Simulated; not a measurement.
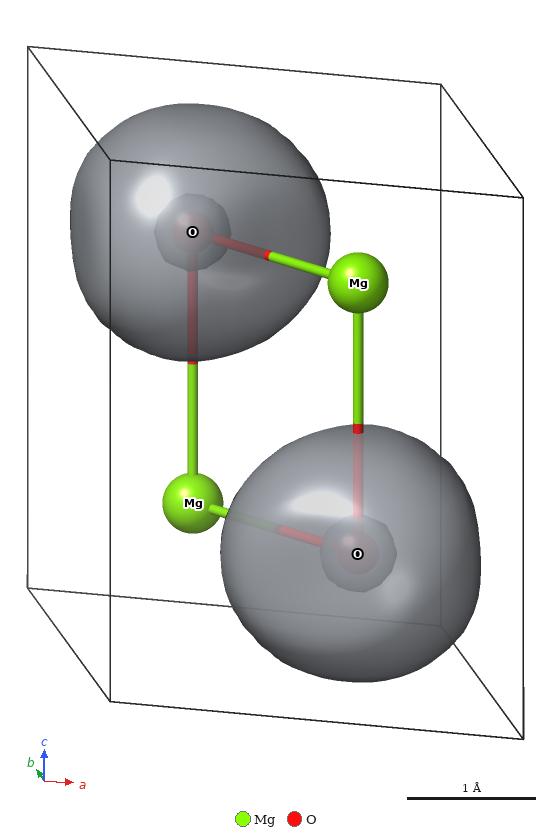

Figure 1: MgO. Isosurface of the electron localisation function at 0.6 (grey), seen at an oblique angle. Only the valence region is drawn (cores and ρ < 0.01 e/Å³ removed). Sticks mark near contacts.

Space group P6₃/mmc; a structure from a database of computed crystals, not necessarily the ambient phase; computed pressure about 3 GPa in this cell; PAW files of the earlier set (soft_1).

Theory: DFT PBE, scalar-relativistic, plane waves, PAW.

Core electrons are frozen (PAW), and the valence fields are smoothed inside the atomic spheres.

> Where are the electrons localised?

At this value the surface marks out two regions wrapped around O (the valence shell of each), counted in one cell of 4 atoms. Regions shared between cells count once. Along the contacts the grid gives the following. Mg–O (1.98 Å): the ELF peaks at about 0.85 in the valence shell of O, 0.7 Å from its nucleus, and is about 0.35 at the midpoint (an ionic contact with no shared pair). Mg–O (2.20 Å): the ELF peaks at about 0.80 in the valence shell of O, 0.6 Å from its nucleus, and is about 0.35 at the midpoint; a closed-shell, largely ionic contact.

The PBE single point behind this (4 atoms in its input) took 3.1 s (wall time) on one thread of Intel Xeon Platinum 8488C (Sapphire Rapids), with a peak memory of 0.39 GiB. The command was `dft run input.yaml --threads 1 --pin off --max-ram 2048MiB --backend cpu --events-out ev --progress --plain --runs-dir out`. The host was shared, and the program was a development build.
